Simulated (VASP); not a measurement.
# Which magnetic order does MnSb take?, part 2 of 4

Aim: compare collinear orders of MnSb. The start is a cell from a database of measured crystal structures.

VASP 6.6.1, plane waves and PAW; the level of theory is named at each step.

Still holding for the runs below: The magnetic state follows from one typed start and may not be the lowest.

So far, largest spin moment in the PAW sphere (μB): step 2 (magnetic order, 4 atoms, start order ferro, PBE, from parallel moments) 3.37; step 3 (magnetic order, 4 atoms, start order antiferro, PBE, from moments of both signs) 3.29.

The database entry behind the starting cell differs from later determinations by our own check (a about 0.5 % long), so it need not match the best structure at ambient conditions.

## 4. Magnetic order, 8 atoms, start order antiferro q=(0,1/2,0)

Level of this step: PBE, spin-polarised, from moments of both signs; plane waves and PAW (Mn_pv, Sb) (VASP).

System of this step: MnSb. It takes space group P6_3/mmc (No. 194, hexagonal). The conventional cell has a = 4.150 Å, b = 4.150 Å, c = 5.780 Å, α = 90.00°, β = 90.00°, γ = 120.00°. Nearest to Mn lie 6 Sb at 2.80 Å and 2 Mn at 2.89 Å. Sb has 6 Mn at 2.80 Å nearest. Farther neighbours are not listed.

INCAR

```
SYSTEM = MnSb
PREC = Accurate
ENCUT = 350
EDIFF = 1E-06
NELM = 150
ISMEAR = -1
SIGMA = 0.15
LREAL = .FALSE.
ALGO = Normal
GGA = PE
NBANDS = 50
ISPIN = 2
MAGMOM = 3.5 -3.5 3.5 -3.5 0 0 0 0
LASPH = .TRUE.
LMAXMIX = 4
LORBIT = 11
LWAVE = .FALSE.
LCHARG = .FALSE.
KPAR = 4
AMIX = 0.2
BMIX = 1E-04
AMIX_MAG = 0.8
BMIX_MAG = 1E-04
```

POSCAR

```
MnSb
1.0
    4.1500000000      0.0000000000      0.0000000000
   -4.1500000000      7.1880108514      0.0000000000
    0.0000000000      0.0000000000      5.7800000000
Mn Sb
4 4
Direct
    0.0000000000      0.0000000000      0.0000000000
    0.0000000000      0.5000000000      0.0000000000
    0.0000000000      0.0000000000      0.5000000000
    0.0000000000      0.5000000000      0.5000000000
    0.3333333333      0.3333333334      0.2500000000
    0.3333333333      0.8333333333      0.2500000000
    0.6666666667      0.1666666666      0.7500000000
    0.6666666667      0.6666666666      0.7500000000
```

KPOINTS

```
Automatic mesh
0
Gamma
12 6 8
0 0 0
```

Potentials, in the order of the species: Mn_pv and Sb (PBE family, release 64).

Started as:

```console
$ mpirun -np 4 vasp_std
```

Output:

```text
[banner, memory and clock lines left out]
running    4 mpi-ranks, on    1 nodes
[...]
LDA part: xc-table for (Slater+PW92), standard interpolation
 POSCAR, INCAR and KPOINTS ok, starting setup
[...]
entering main loop
       N       E                     dE             d eps       ncg     rms          rms(c)
DAV:   1     0.592553853490E+03    0.59255E+03   -0.30782E+04 29328   0.110E+03
DAV:   2    -0.111699724896E+02   -0.60372E+03   -0.57588E+03 27528   0.352E+02
DAV:   3    -0.547901551745E+02   -0.43620E+02   -0.41888E+02 29874   0.104E+02
DAV:   4    -0.561780546712E+02   -0.13879E+01   -0.13782E+01 28482   0.169E+01
[...]
DAV:  14    -0.524893980770E+02   -0.75175E-05   -0.65435E-05 27036   0.444E-02    0.314E-02
DAV:  15    -0.524893938975E+02    0.41795E-05   -0.13159E-05 26944   0.190E-02    0.136E-02
DAV:  16    -0.524893940947E+02   -0.19719E-06   -0.25107E-06 19356   0.106E-02
   1 F= -.52489394E+02 E0= -.52268519E+02  d E =-.441749E+00  mag=    -0.0000
```

It took 3.2 min on 4 MPI ranks of Intel Xeon 6975P-C (Granite Rapids), shared host; peak memory 3.4 GiB.

Parts of OUTCAR (step 4):

```text
  Total       -5.7677617     -4.8393368     -6.0604812      0.0000000     -0.0000000      0.0000000
  in kB      -53.5961050    -44.9688488    -56.3161601      0.0000000     -0.0000000      0.0000000
  external PRESSURE =     -51.6270380 kB  Pullay stress =       0.0000000 kB

 POSITION                                       TOTAL-FORCE (eV/Angst)
 -----------------------------------------------------------------------------------
      0.00000      0.00000      0.00000        -0.000000      0.000000     -0.000000
     -2.07500      3.59401      0.00000         0.000000      0.000000     -0.000000
      0.00000      0.00000      2.89000         0.000000      0.000000     -0.000000
     -2.07500      3.59401      2.89000         0.000000      0.000000     -0.000000
     -0.00000      2.39600      1.44500         0.000000      0.062497     -0.000000
     -2.07500      5.99001      1.44500         0.000000      0.062497      0.000000
      2.07500      1.19800      4.33500        -0.000000     -0.062497      0.000000
      0.00000      4.79201      4.33500        -0.000000     -0.062497     -0.000000
 -----------------------------------------------------------------------------------
    total drift:                               -0.000000      0.000000      0.000000

  FREE ENERGIE OF THE ION-ELECTRON SYSTEM (eV)
  ---------------------------------------------------
  free  energy   TOTEN  =       -52.4893940947 eV

  energy  without entropy=      -52.0476448117  energy(sigma->0) =      -52.26851945

 magnetization (x)
# of ion       s       p       d       tot
------------------------------------------
    1        0.021   0.021   3.165   3.208
    2       -0.021  -0.021  -3.165  -3.208
    3        0.021   0.021   3.165   3.208
    4       -0.021  -0.021  -3.165  -3.208
    5       -0.004   0.039  -0.001   0.034
    6        0.004  -0.039   0.001  -0.034
    7        0.004  -0.039   0.001  -0.034
    8       -0.004   0.039  -0.001   0.034
--------------------------------------------------
tot          0.000   0.000  -0.000  -0.000

[... 3 further parts left out ...]
[key lines of the parts left out:]
E-fermi :   7.5499
```

Spin moment in the PAW sphere by atom:

| atom | spin moment in the PAW sphere (μB) |
| --- | --- |
| Mn1 | 3.21 |
| Mn2 | -3.21 |
| Mn3 | 3.21 |
| Mn4 | -3.21 |
| Sb5 | 0.03 |
| Sb6 | -0.03 |
| Sb7 | -0.03 |
| Sb8 | 0.03 |

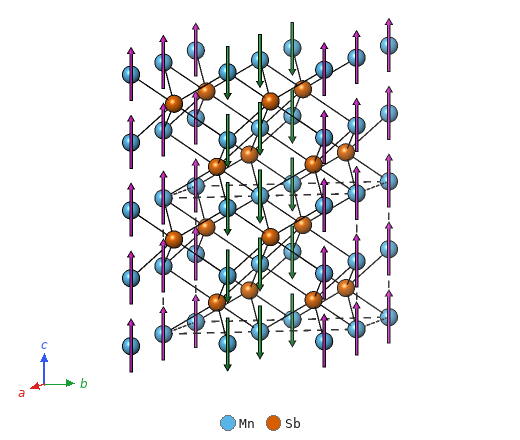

Spin moment in the PAW sphere as arrows, the longest 3.21 μB. Up and down stand for the sign. Arrows give size and sign along the axis of quantisation, drawn up and down the page. The two directions have two colours. Bonds to atoms that aren't drawn are left out. 2×1×2 cells are drawn. Some periodic images of atoms are drawn too.

The largest moment at the end is 3.21 μB, and the moments of the cell sum to 0.00 μB.

## 5. Magnetic order, 8 atoms, start order antiferro q=(0,1/2,0) (run 2)

INCAR: that of step 4 with these lines changed.

```diff
@@ -12,3 +12,3 @@
 ISPIN = 2
-MAGMOM = 3.5 -3.5 3.5 -3.5 0 0 0 0
+MAGMOM = 3.5 -3.5 -3.5 3.5 0 0 0 0
 LASPH = .TRUE.
```

POSCAR is that of step 4.

KPOINTS is that of step 4.

Started as:

```console
$ mpirun -np 4 vasp_std
```

Output:

```text
[... set-up lines as in an earlier step ...]
 entering main loop
       N       E                     dE             d eps       ncg     rms          rms(c)
DAV:   1     0.592469158682E+03    0.59247E+03   -0.30778E+04 29304   0.110E+03
DAV:   2    -0.110644765612E+02   -0.60353E+03   -0.57593E+03 27486   0.352E+02
DAV:   3    -0.549545546230E+02   -0.43890E+02   -0.42071E+02 29820   0.104E+02
DAV:   4    -0.563503674030E+02   -0.13958E+01   -0.13871E+01 28456   0.169E+01
[...]
DAV:  13    -0.524658391206E+02   -0.14613E-04   -0.13320E-04 27736   0.745E-02    0.384E-02
DAV:  14    -0.524658430225E+02   -0.39019E-05   -0.39412E-05 26426   0.441E-02    0.224E-02
DAV:  15    -0.524658422545E+02    0.76801E-06   -0.67804E-06 24446   0.132E-02
   1 F= -.52465842E+02 E0= -.52246501E+02  d E =-.438683E+00  mag=     0.0000
```

Wall time 2.7 min (4 MPI ranks); peak memory 3.3 GiB.

From OUTCAR (step 5):

```text
  Total       -3.5431943     -2.0285800     -4.0792498      0.0000000     -0.0000000      0.0000000
  in kB      -32.9246289    -18.8502914    -37.9058486      0.0000000     -0.0000000      0.0000000
  external PRESSURE =     -29.8935896 kB  Pullay stress =       0.0000000 kB

 POSITION                                       TOTAL-FORCE (eV/Angst)
 -----------------------------------------------------------------------------------
      0.00000      0.00000      0.00000        -0.000000     -0.000000      0.000000
     -2.07500      3.59401      0.00000         0.000000     -0.000000      0.000000
      0.00000      0.00000      2.89000         0.000000     -0.000000      0.000000
     -2.07500      3.59401      2.89000        -0.000000     -0.000000      0.000000
     -0.00000      2.39600      1.44500         0.000000     -0.174945      0.000000
     -2.07500      5.99001      1.44500         0.000000     -0.174945     -0.000000
      2.07500      1.19800      4.33500        -0.000000      0.174945      0.000000
      0.00000      4.79201      4.33500        -0.000000      0.174945      0.000000
 -----------------------------------------------------------------------------------
    total drift:                               -0.000000      0.000000      0.000000

  FREE ENERGIE OF THE ION-ELECTRON SYSTEM (eV)
  ---------------------------------------------------
  free  energy   TOTEN  =       -52.4658422545 eV

  energy  without entropy=      -52.0271590917  energy(sigma->0) =      -52.24650067

 magnetization (x)
# of ion       s       p       d       tot
------------------------------------------
    1        0.037   0.027   3.274   3.337
    2       -0.037  -0.027  -3.274  -3.337
    3       -0.037  -0.027  -3.274  -3.337
    4        0.037   0.027   3.274   3.337
    5        0.000   0.000   0.000   0.000
    6        0.000   0.000   0.000   0.000
    7        0.000   0.000   0.000   0.000
    8        0.000   0.000   0.000   0.000
--------------------------------------------------
tot         -0.000   0.000   0.000  -0.000

[... 2 parts as in an earlier step ...]

[... 1 further part left out ...]
[key lines of the parts left out:]
E-fermi :   7.6397
```

The largest moment at the end is 3.34 μB, and the moments of the cell sum to 0.00 μB.

## 6. Magnetic order, 8 atoms, start order antiferro q=(0,1/2,1/2)

INCAR: that of step 5 with these lines changed.

```diff
@@ -12,3 +12,3 @@
 ISPIN = 2
-MAGMOM = 3.5 -3.5 -3.5 3.5 0 0 0 0
+MAGMOM = 3.5 -3.5 3.5 -3.5 0 0 0 0
 LASPH = .TRUE.
```

POSCAR

```
MnSb
1.0
    4.1500000000      0.0000000000      0.0000000000
   -4.1500000000      7.1880108514      0.0000000000
   -2.0750000000      3.5940054257      5.7800000000
Mn Sb
4 4
Direct
    0.0000000000      0.0000000000      0.0000000000
    0.0000000000      0.5000000000      0.0000000000
    0.0000000000      0.7500000000      0.5000000000
    0.0000000000      0.2500000000      0.5000000000
    0.3333333333      0.2083333333      0.2500000000
    0.3333333333      0.7083333333      0.2500000000
    0.6666666667      0.7916666666      0.7500000000
    0.6666666667      0.2916666666      0.7500000000
```

KPOINTS

```
Automatic mesh
0
Gamma
14 7 14
0 0 0
```

Started as:

```console
$ mpirun -np 4 vasp_std
```

Output:

```text
[... set-up lines as in an earlier step ...]
 entering main loop
       N       E                     dE             d eps       ncg     rms          rms(c)
DAV:   1     0.593852174313E+03    0.59385E+03   -0.30787E+04 53464   0.110E+03
DAV:   2    -0.110623718377E+02   -0.60491E+03   -0.57677E+03 50174   0.352E+02
DAV:   3    -0.548607481225E+02   -0.43798E+02   -0.42058E+02 54316   0.104E+02
DAV:   4    -0.562571179168E+02   -0.13964E+01   -0.13876E+01 52116   0.170E+01
[...]
DAV:  14    -0.524266608755E+02   -0.40660E-05   -0.67483E-05 50062   0.459E-02    0.268E-02
DAV:  15    -0.524266587051E+02    0.21704E-05   -0.10272E-05 46038   0.201E-02    0.131E-02
DAV:  16    -0.524266593805E+02   -0.67548E-06   -0.29715E-06 38308   0.132E-02
   1 F= -.52426659E+02 E0= -.52186445E+02  d E =-.480430E+00  mag=     0.0000
```

Elapsed: 6.2 min, on 4 MPI ranks; peak memory 5.5 GiB; 24 min of CPU time.

OUTCAR, selected parts (step 6):

```text
  Total       -4.2857590     -3.6346524     -4.8778624      0.0000000      0.0000000      0.0000000
  in kB      -39.8248059    -33.7744906    -45.3268426      0.0000000      0.0000000      0.0000000
  external PRESSURE =     -39.6420463 kB  Pullay stress =       0.0000000 kB

 POSITION                                       TOTAL-FORCE (eV/Angst)
 -----------------------------------------------------------------------------------
      0.00000      0.00000      0.00000         0.000000     -0.107459     -0.053361
     -2.07500      3.59401      0.00000         0.000000     -0.107459     -0.053361
     -4.15000      7.18801      2.89000         0.000000     -0.107459      0.053361
     -2.07500      3.59401      2.89000         0.000000     -0.107459      0.053361
     -0.00000      2.39600      1.44500        -0.000000      0.031204      0.000000
     -2.07500      5.99001      1.44500        -0.000000      0.031204      0.000000
     -2.07500      8.38601      4.33500        -0.000000      0.183714      0.000000
      0.00000      4.79201      4.33500        -0.000000      0.183714      0.000000
 -----------------------------------------------------------------------------------
    total drift:                                0.000001     -0.000242      0.000001

  FREE ENERGIE OF THE ION-ELECTRON SYSTEM (eV)
  ---------------------------------------------------
  free  energy   TOTEN  =       -52.4266593805 eV

  energy  without entropy=      -51.9462296894  energy(sigma->0) =      -52.18644453

 magnetization (x)
# of ion       s       p       d       tot
------------------------------------------
    1        0.028   0.022   3.216   3.266
    2       -0.028  -0.022  -3.216  -3.266
    3        0.028   0.022   3.216   3.266
    4       -0.028  -0.022  -3.216  -3.266
    5        0.000   0.038  -0.002   0.037
    6       -0.000  -0.038   0.002  -0.037
    7        0.000   0.000   0.000   0.000
    8        0.000   0.000   0.000   0.000
--------------------------------------------------
tot          0.000   0.000   0.000   0.000

[... 3 further parts left out ...]
[key lines of the parts left out:]
E-fermi :   7.5731
```

The largest moment at the end is 3.27 μB, and the moments of the cell sum to 0.00 μB.

## 7. Magnetic order, 8 atoms, start order antiferro q=(0,0,1/2)

INCAR is that of step 6.

POSCAR

```
MnSb
1.0
    4.1500000000      0.0000000000      0.0000000000
   -2.0750000000      3.5940054257      0.0000000000
    0.0000000000      0.0000000000     11.5600000000
Mn Sb
4 4
Direct
    0.0000000000      0.0000000000      0.0000000000
    0.0000000000      0.0000000000      0.5000000000
    0.0000000000      0.0000000000      0.2500000000
    0.0000000000      0.0000000000      0.7500000000
    0.3333333333      0.6666666667      0.1250000000
    0.3333333333      0.6666666667      0.6250000000
    0.6666666667      0.3333333333      0.3750000000
    0.6666666667      0.3333333333      0.8750000000
```

KPOINTS

```
Automatic mesh
0
Gamma
12 12 4
0 0 0
```

Started as:

```console
$ mpirun -np 4 vasp_std
```

Output:

```text
[... set-up lines as in an earlier step ...]
 entering main loop
       N       E                     dE             d eps       ncg     rms          rms(c)
DAV:   1     0.593000776042E+03    0.59300E+03   -0.30791E+04 13328   0.109E+03
DAV:   2    -0.114991030652E+02   -0.60450E+03   -0.57641E+03 12460   0.352E+02
DAV:   3    -0.551365564700E+02   -0.43637E+02   -0.41862E+02 13470   0.104E+02
DAV:   4    -0.565455917886E+02   -0.14090E+01   -0.13996E+01 13060   0.170E+01
[...]
DAV:  16    -0.526561332791E+02    0.10158E-05   -0.15990E-06  7102   0.745E-03    0.587E-03
DAV:  17    -0.526561350939E+02   -0.18148E-05   -0.58751E-07  6096   0.413E-03    0.301E-03
DAV:  18    -0.526561350378E+02    0.56141E-07   -0.21952E-07  6012   0.207E-03
   1 F= -.52656135E+02 E0= -.52442899E+02  d E =-.426473E+00  mag=    -0.0000
```

The job ended after 1.7 min (4 MPI ranks; peak memory 2 GiB).

From OUTCAR (step 7):

```text
  Total       -4.3355083     -4.3355083     -5.5289894      0.0000000     -0.0000000      0.0000000
  in kB      -40.2870938    -40.2870938    -51.3773482      0.0000000     -0.0000000      0.0000000
  external PRESSURE =     -43.9838453 kB  Pullay stress =       0.0000000 kB

 POSITION                                       TOTAL-FORCE (eV/Angst)
 -----------------------------------------------------------------------------------
      0.00000      0.00000      0.00000         0.000000     -0.000000     -0.157169
      0.00000      0.00000      5.78000         0.000000     -0.000000     -0.157169
      0.00000      0.00000      2.89000         0.000000     -0.000000      0.157169
      0.00000      0.00000      8.67000         0.000000     -0.000000      0.157169
     -0.00000      2.39600      1.44500        -0.000000      0.000000     -0.000000
     -0.00000      2.39600      7.22500        -0.000000      0.000000     -0.000000
      2.07500      1.19800      4.33500        -0.000000     -0.000000     -0.000000
      2.07500      1.19800     10.11500        -0.000000     -0.000000     -0.000000
 -----------------------------------------------------------------------------------
    total drift:                                0.000000     -0.000000      0.000000

  FREE ENERGIE OF THE ION-ELECTRON SYSTEM (eV)
  ---------------------------------------------------
  free  energy   TOTEN  =       -52.6561350378 eV

  energy  without entropy=      -52.2296622892  energy(sigma->0) =      -52.44289866

 magnetization (x)
# of ion       s       p       d       tot
------------------------------------------
    1        0.039   0.035   3.232   3.307
    2       -0.039  -0.035  -3.232  -3.307
    3        0.039   0.035   3.232   3.307
    4       -0.039  -0.035  -3.232  -3.307
    5        0.011  -0.141   0.005  -0.125
    6       -0.011   0.141  -0.005   0.125
    7        0.000   0.000   0.000   0.000
    8        0.000   0.000   0.000   0.000
--------------------------------------------------
tot         -0.000   0.000   0.000  -0.000

[... 3 further parts left out ...]
[key lines of the parts left out:]
E-fermi :   7.6596
```

Spin moment in the PAW sphere by atom:

| atom | spin moment in the PAW sphere (μB) |
| --- | --- |
| Mn1 | 3.31 |
| Mn2 | -3.31 |
| Mn3 | 3.31 |
| Mn4 | -3.31 |
| Sb5 | -0.12 |
| Sb6 | 0.12 |
| Sb7 | 0.00 |
| Sb8 | 0.00 |

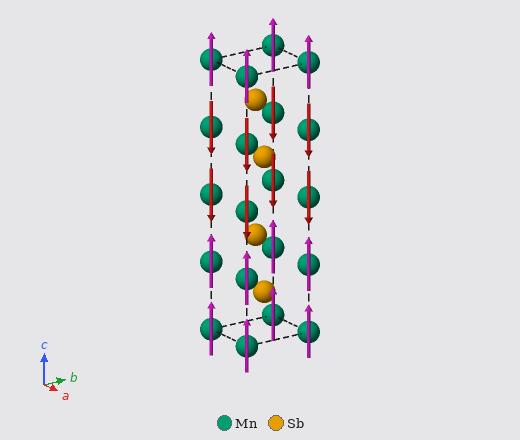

Spin moment in the PAW sphere as arrows, the longest 3.31 μB. Up and down stand for the sign. Arrows give size and sign along the axis of quantisation, drawn up and down the page. The two directions have two colours. Some periodic images of atoms are drawn too.

The largest moment at the end is 3.31 μB, and the moments of the cell sum to 0.00 μB.

(Continued in part 3 of 4.)

[Lines on the potential files, build, host, timing and source positions are cut from VASP's logs without a mark.]

[Logs are printed without paths, hosts, clocks, repeated set-up lines and the standing remarks that a program may print on its own settings, such as how far it seeks lower states.]

[Hosts, paths, dates, database ids (printed as entryN), source tags and the programs' standing remarks are cut or masked in the printed files.]

[Runs that stopped without an error message from VASP are left out.]

[In band tables of VASP the shares of atoms and orbitals are scaled to a sum of 1 inside the atoms' spheres.]
